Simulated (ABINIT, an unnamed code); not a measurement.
**SnAs (Fm-3m): from the cell to the phonon bands**

How does SnAs (Fm-3m) vibrate, and is this structure a minimum?

Main program and level: ABINIT 10.8.3; DFT PBE, scalar-relativistic, plane waves, PseudoDojo norm-conserving pseudopotentials.

The database entry behind the starting cell differs from later determinations by our own check (an axis about 0.7 % short against later determinations), so it need not match the best structure at ambient conditions.

### Step 1. The structure

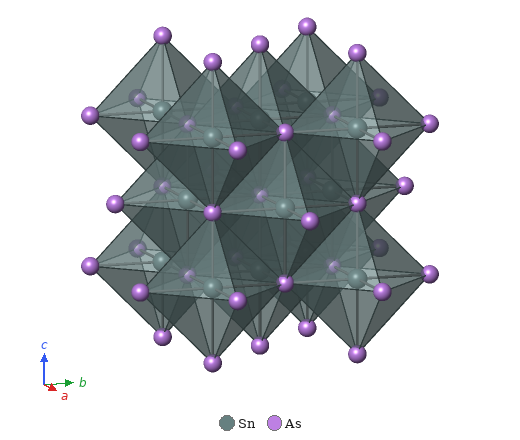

The starting structure, seen slightly off an axis (tin teal, arsenic purple). This picture shows the conventional cell, with its axes. Some periodic images of atoms are drawn too.

### Step 2. A probe with smearing

A first run with smearing and empty bands tells whether the crystal has a gap, which decides between fixed occupations and smearing later on.

Contents of probe.abi:

```
# ground state
tolvrs 1.0d-08
prtden 1
prtwf 1

# basis, mesh and filling
ecut 38.0
ngkpt 6 6 6
nshiftk 1
shiftk 0.0 0.0 0.0
istwfk *1
occopt 7
tsmear 0.005
nband 22
nstep 100
diemac 9.0
prtebands 0
prtgsr 0

# cell and atoms
acell 3*1.0 Angstrom
rprim 
    0.0 2.8405 2.8405
    2.8405 0.0 2.8405
    2.8405 2.8405 0.0
ntypat 2
znucl 50 33
natom 2
typat 1 2
xred 
    0.0 0.0 0.0
    0.5 0.5 0.5
pp_dirpath "./pseudo"
pseudos "Sn.upf, As.upf"
```

Run with:

```bash
$ OMP_NUM_THREADS=1 mpirun -n 16 abinit probe.abi > probe.log
```

Numbers of over 12 decimals in the logs are rounded to 6 here.

probe.abo, the main output file:

```text
[banners, grids, parts of the stress and lines that vanish by symmetry left out]
- input  file    -> probe.abi
- output file    -> probe.abo
- root for input  files -> probei
[...]
Symmetries : space group Fm -3 m (#225); Bravais cF (face-center cubic)
[...]
mpw =        3486          nfft =       91125          nkpt =          16
[...]
== DATASET  1 ==================================================================
[...]
cutoff_energies: {ecut:  38.0, pawecutdg:  -1.0, }
[...]
ETOT  1  -184.25630809021    -1.843E+02 9.902E-01 2.193E+01
 ETOT  2  -184.87164919706    -6.153E-01 9.846E-03 2.262E+01
 ETOT  3  -184.87486811004    -3.219E-03 9.911E-03 3.398E+00
 ETOT  4  -184.87538245882    -5.143E-04 8.724E-03 6.948E-02
 ETOT  5  -184.87538822793    -5.769E-06 2.087E-03 1.080E-02
 ETOT  6  -184.87538972054    -1.493E-06 1.191E-03 3.176E-04
 ETOT  7  -184.87538975259    -3.205E-08 4.833E-04 4.321E-05
 ETOT  8  -184.87538975845    -5.860E-09 3.200E-04 1.199E-08
 ETOT  9  -184.87538975845    -5.940E-12 3.667E-04 1.129E-10
 At SCF step    9       vres2   =  1.13E-10 < tolvrs=  1.00E-08 =>converged.
[...]
sigma(1 1)= -1.31573849E-04  sigma(3 2)=  0.00000000E+00
  sigma(2 2)= -1.31573849E-04  sigma(3 1)=  0.00000000E+00
  sigma(3 3)= -1.31573849E-04  sigma(2 1)=  0.00000000E+00
[...]
convergence: {deltae: -5.940E-12, res2:  1.129E-10, residm:  3.667E-04, diffor: null, }
etotal    :  -1.84875390E+02
[...]
sigma(1 1)= -1.31573849E-04  sigma(3 2)=  0.00000000E+00
  sigma(2 2)= -1.31573849E-04  sigma(3 1)=  0.00000000E+00
  sigma(3 3)= -1.31573849E-04  sigma(2 1)=  0.00000000E+00
[...]
- sigma(1 1)= -3.87103629E+00  sigma(3 2)=  0.00000000E+00
- sigma(2 2)= -3.87103629E+00  sigma(3 1)=  0.00000000E+00
- sigma(3 3)= -3.87103629E+00  sigma(2 1)=  0.00000000E+00
[...]
fcart     -0.0000000000E+00 -0.0000000000E+00 -0.0000000000E+00
           strten     -1.3157384923E-04 -1.3157384923E-04 -1.3157384923E-04
================================================================================

[key lines of the parts left out:]
pressure_GPa:   3.8710E+00
```

Run time: 9.6 s. Hardware: 16 MPI ranks of Arm Neoverse N1, shared host.

This step gave:

```
volume per atom   : 22.92 Å³
pressure          : 3.871 GPa
gap on the k-mesh : 0 eV
```

No gap opens on this mesh, so smearing is kept; the printed pressure holds the stress of the finite basis too.

### Step 3. Relaxation

The harmonic expansion needs vanishing forces, and a free crystal bears no stress, so cell and atoms are brought to rest. Stress is more sensitive to the basis than forces are: the last 3 Ha under the cutoff are smoothed with ecutsm, and the cutoff is raised above that of the later runs.

Contents of relax.abi:

```
# relaxation
ionmov 2
optcell 2
dilatmx 1.08
ntime 40
tolmxf 1.0d-05
tolvrs 1.0d-14
prtwf 0
prtden 0
chksymtnons 0

# basis, mesh and filling
ecut 47.0
ecutsm 3.0
ngkpt 8 8 8
nshiftk 1
shiftk 0.0 0.0 0.0
istwfk *1
occopt 7
tsmear 0.01
nband 22
nstep 100
diemac 1000000.0
prtebands 0
prtgsr 0

# cell and atoms
acell 3*1.0 Angstrom
rprim 
    0.0 2.8405 2.8405
    2.8405 0.0 2.8405
    2.8405 2.8405 0.0
ntypat 2
znucl 50 33
natom 2
typat 1 2
xred 
    0.0 0.0 0.0
    0.5 0.5 0.5
pp_dirpath "./pseudo"
pseudos "Sn.upf, As.upf"
```

Run with:

```bash
$ OMP_NUM_THREADS=1 mpirun -n 16 abinit relax.abi > relax.log
```

relax.abo, the main output file:

```text
[banners, grids, parts of the stress and lines that vanish by symmetry left out]
- input  file    -> relax.abi
- output file    -> relax.abo
- root for input  files -> relaxi
[...]
Symmetries : space group Fm -3 m (#225); Bravais cF (face-center cubic)
[...]
mpw =        6022          nfft =      157464          nkpt =          29
[...]
== DATASET  1 ==================================================================
[...]
-    --> not optimal distribution: autoparal keyword recommended in input file <--
[...]
cutoff_energies: {ecut:  47.0, pawecutdg:  -1.0, }
[...]
ETOT  1  -184.19912084336    -1.842E+02 1.225E+00 4.639E+01
 ETOT  2  -184.87331072345    -6.742E-01 1.955E-02 3.315E+01
 ETOT  3  -184.87621394455    -2.903E-03 6.880E-03 3.894E+00
 ETOT  4  -184.87654648921    -3.325E-04 3.886E-03 6.549E-02
 ETOT  5  -184.87654890485    -2.416E-06 8.103E-04 6.443E-03
[...]
At SCF step   12       vres2   =  1.27E-15 < tolvrs=  1.00E-14 =>converged.
[...]
sigma(1 1)= -1.71566578E-04  sigma(3 2)=  0.00000000E+00
  sigma(2 2)= -1.71566578E-04  sigma(3 1)=  0.00000000E+00
  sigma(3 3)= -1.71566578E-04  sigma(2 1)=  0.00000000E+00
[...]
convergence: {deltae: -8.811E-12, res2:  1.273E-15, residm:  2.001E-04, diffor: null, }
etotal    :  -1.84876549E+02
[...]
ETOT  1  -184.87099849527    -1.849E+02 8.152E-05 1.022E+02
[...]
At SCF step   11       vres2   =  1.57E-15 < tolvrs=  1.00E-14 =>converged.
[...]
sigma(1 1)= -1.28416585E-04  sigma(3 2)=  0.00000000E+00
  sigma(2 2)= -1.28416585E-04  sigma(3 1)=  0.00000000E+00
  sigma(3 3)= -1.28416585E-04  sigma(2 1)=  0.00000000E+00
[...]
convergence: {deltae: -7.987E-12, res2:  1.570E-15, residm:  1.663E-05, diffor: null, }
etotal    :  -1.84877268E+02
[...]
ETOT  1  -184.81216500958    -1.848E+02 1.871E-04 1.054E+03
[...]
At SCF step   12       vres2   =  3.44E-15 < tolvrs=  1.00E-14 =>converged.
[...]
sigma(1 1)= -1.05633515E-05  sigma(3 2)=  0.00000000E+00
  sigma(2 2)= -1.05633515E-05  sigma(3 1)=  0.00000000E+00
  sigma(3 3)= -1.05633515E-05  sigma(2 1)=  0.00000000E+00
[...]
convergence: {deltae: -7.390E-13, res2:  3.444E-15, residm:  1.546E-07, diffor: null, }
etotal    :  -1.84878308E+02
[...]
ETOT  1  -184.87773535251    -1.849E+02 2.947E-06 9.076E+00
[...]
At SCF step   11       vres2   =  2.15E-16 < tolvrs=  1.00E-14 =>converged.
[...]
sigma(1 1)= -7.95596578E-07  sigma(3 2)=  0.00000000E+00
  sigma(2 2)= -7.95596578E-07  sigma(3 1)=  0.00000000E+00
  sigma(3 3)= -7.95596578E-07  sigma(2 1)=  0.00000000E+00
[...]
convergence: {deltae: -1.125E-11, res2:  2.152E-16, residm:  4.186E-08, diffor: null, }
etotal    :  -1.84878316E+02
[...]
ETOT  1  -184.87831225192    -1.849E+02 8.970E-08 6.053E-02
[...]
ETOT  9  -184.87831612957     4.349E-12 1.164E-09 5.369E-14
 ETOT 10  -184.87831612956     1.111E-11 4.934E-10 1.815E-16
 At SCF step   10       vres2   =  1.81E-16 < tolvrs=  1.00E-14 =>converged.
[...]
sigma(1 1)= -5.88338652E-09  sigma(3 2)=  0.00000000E+00
  sigma(2 2)= -5.88338652E-09  sigma(3 1)=  0.00000000E+00
  sigma(3 3)= -5.88338652E-09  sigma(2 1)=  0.00000000E+00
[...]
convergence: {deltae:  1.111E-11, res2:  1.815E-16, residm:  4.934E-10, diffor: null, }
etotal    :  -1.84878316E+02
[...]
At Broyd/MD step   5, gradients are converged :
[...]
sigma(1 1)= -5.88338652E-09  sigma(3 2)=  0.00000000E+00
  sigma(2 2)= -5.88338652E-09  sigma(3 1)=  0.00000000E+00
  sigma(3 3)= -5.88338652E-09  sigma(2 1)=  0.00000000E+00
[...]
- sigma(1 1)= -1.73095207E-04  sigma(3 2)=  0.00000000E+00
- sigma(2 2)= -1.73095207E-04  sigma(3 1)=  0.00000000E+00
- sigma(3 3)= -1.73095208E-04  sigma(2 1)=  0.00000000E+00
[...]
fcart     -0.0000000000E+00 -0.0000000000E+00 -0.0000000000E+00
           strten     -5.8833865176E-09 -5.8833865176E-09 -5.8833865245E-09
================================================================================

[key lines of the parts left out:]
pressure_GPa:   1.7310E-04
Total energy (etotal) [Ha]= -1.84878316129558E+02
```

Elapsed: 1.9 min, on 16 MPI ranks; 30 min of CPU time.

Step by step:

```csv
step,energy less that of the first step (eV),largest force (eV/Å),volume (Å³)
1,0.0000,0.0000,45.84
2,-0.0196,0.0000,46.55
3,-0.0478,0.0000,48.85
4,-0.0481,0.0000,49.07
5,-0.0481,0.0000,49.09
```

```csv
"conventional cell, symmetrised",before,after,change
a (Å),5.681,5.812,+2.3 %
b (Å),5.681,5.812,+2.3 %
c (Å),5.681,5.812,+2.3 %
volume (Å³/atom),22.92,24.55,+7.1 %
```

The relaxed structure:

```xyz
2
Lattice="0.0000 2.9062 2.9062 2.9062 0.0000 2.9062 2.9062 2.9062 0.0000" Properties=species:S:1:pos:R:3 pbc="T T T"
Sn    0.0000    0.0000    0.0000
As    2.9062    2.9062    2.9062
```

This step gave:

| Item | Value |
| --- | --- |
| volume per atom | 24.55 Å³ |
| pressure | 1.73e-4 GPa |

The volume changes by +7.1 % in this run and stands +7.1 % from the first cell.

### Step 4. Self-consistent run for the response

The response is built on these wavefunctions, so the potential is converged far more tightly than an energy would need. Smearing stays on, as the first look found no gap above 0.3 eV.

Contents of gs.abi:

```
# ground state
tolvrs 1.0d-16
prtden 1
prtwf 1

# basis, mesh and filling
ecut 38.0
ngkpt 8 8 8
nshiftk 1
shiftk 0.0 0.0 0.0
istwfk *1
occopt 7
tsmear 0.01
nband 22
nstep 100
diemac 1000000.0
prtebands 0
prtgsr 0

# cell and atoms
acell 3*1.0 Angstrom
rprim 
    0.0 2.906180371 2.906180371
    2.906180371 0.0 2.906180371
    2.906180371 2.906180371 0.0
ntypat 2
znucl 50 33
natom 2
typat 1 2
xred 
    0.0 0.0 0.0
    0.5 0.5 0.5
pp_dirpath "./pseudo"
pseudos "Sn.upf, As.upf"
```

Run with:

```bash
$ OMP_NUM_THREADS=1 mpirun -n 16 abinit gs.abi > gs.log
```

gs.abo, the main output file:

```text
[banners, grids, parts of the stress and lines that vanish by symmetry left out]
- input  file    -> gs.abi
- output file    -> gs.abo
- root for input  files -> gsi
[...]
Symmetries : space group Fm -3 m (#225); Bravais cF (face-center cubic)
[...]
mpw =        3727          nfft =       91125          nkpt =          29
[...]
== DATASET  1 ==================================================================
[...]
-    --> not optimal distribution: autoparal keyword recommended in input file <--
[...]
cutoff_energies: {ecut:  38.0, pawecutdg:  -1.0, }
[...]
ETOT  1  -184.08599355569    -1.841E+02 1.046E+00 1.983E+01
 ETOT  2  -184.87407850420    -7.881E-01 2.895E-02 2.337E+01
 ETOT  3  -184.87732050326    -3.242E-03 1.803E-02 4.060E+00
 ETOT  4  -184.87793884719    -6.183E-04 4.260E-03 7.937E-02
 ETOT  5  -184.87794473436    -5.887E-06 2.332E-03 7.219E-03
[...]
ETOT 12  -184.87794577884     7.077E-12 2.013E-04 1.840E-15
 ETOT 13  -184.87794577884     2.103E-12 1.792E-04 6.981E-18
 At SCF step   13       vres2   =  6.98E-18 < tolvrs=  1.00E-16 =>converged.
[...]
sigma(1 1)=  2.61648410E-05  sigma(3 2)=  0.00000000E+00
  sigma(2 2)=  2.61648410E-05  sigma(3 1)=  0.00000000E+00
  sigma(3 3)=  2.61648410E-05  sigma(2 1)=  0.00000000E+00
[...]
convergence: {deltae:  2.103E-12, res2:  6.981E-18, residm:  1.792E-04, diffor: null, }
etotal    :  -1.84877946E+02
[...]
sigma(1 1)=  2.61648410E-05  sigma(3 2)=  0.00000000E+00
  sigma(2 2)=  2.61648410E-05  sigma(3 1)=  0.00000000E+00
  sigma(3 3)=  2.61648410E-05  sigma(2 1)=  0.00000000E+00
[...]
- sigma(1 1)=  7.69796199E-01  sigma(3 2)=  0.00000000E+00
- sigma(2 2)=  7.69796199E-01  sigma(3 1)=  0.00000000E+00
- sigma(3 3)=  7.69796199E-01  sigma(2 1)=  0.00000000E+00
[...]
fcart     -0.0000000000E+00 -0.0000000000E+00 -0.0000000000E+00
           strten      2.6164840992E-05  2.6164840992E-05  2.6164840992E-05
================================================================================

[key lines of the parts left out:]
pressure_GPa:  -7.6980E-01
```

Run time: 19 s. Hardware: 16 MPI ranks; 5.1 min of CPU time.

Numbers from this step:

```yaml
pressure: -0.7698 GPa
```

The cell stands at -0.77 GPa: the relaxation ran with a smoothed and higher cutoff, and the difference is a stress of the finite basis.

(Continued in part 2 of 4.)

[Host names and launcher messages were left out of these logs when they were recorded.]

[Logs are printed without paths, hosts, clocks, repeated set-up lines and the standing remarks that a program may print on its own settings, such as how far it seeks lower states.]

[Hosts, paths, dates, database ids (printed as entryN), source tags and the programs' standing remarks are cut or masked in the printed files.]
